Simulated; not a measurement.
# Monte Carlo simulation of the spins in KCrF₃

KCrF₃ in the tetragonal space group P4/mmm, with a = 4.094 Å and c = 4.601 Å. Classical Heisenberg spins (576 of them), simulated by Monte Carlo with exchange couplings computed with PBEsol with a Hubbard term (U − J = 3.5 eV on Cr, a chosen value on which the result depends).

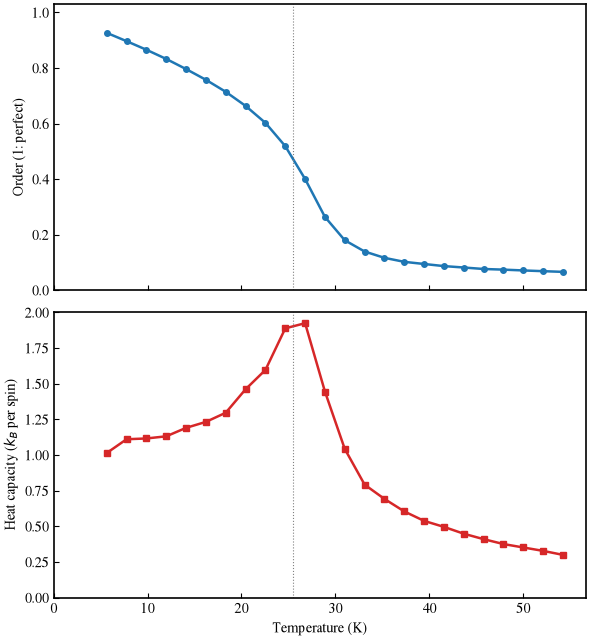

The heat capacity peaks near 25 K, where the antiferromagnetic order breaks down; the grid of temperatures makes this uncertain by some 2 K. Mean-field theory with the same couplings puts the transition at 47 K, about 80 % higher, because it leaves out the fluctuations of neighbouring spins. Couplings and temperature belong to the order that was computed; the real material may order differently. Above the peak a little order remains because the simulated piece of crystal is finite, and the scatter of the points is statistical. Towards low temperature the heat capacity tends to one k_B per spin, not to zero: the spins are classical vectors.

Whether KCrF₃ takes this structure at room conditions isn't tested here.

Run time: 11 min on 4 threads of Arm Neoverse V1, shared host (SCF, exchange couplings and bands, from a saved state, PBEsol+U, spin-polarised, KCrF3, 10 atoms, k-mesh 7×7×7, cutoff 420 eV). The earlier runs whose files it reads are not counted.
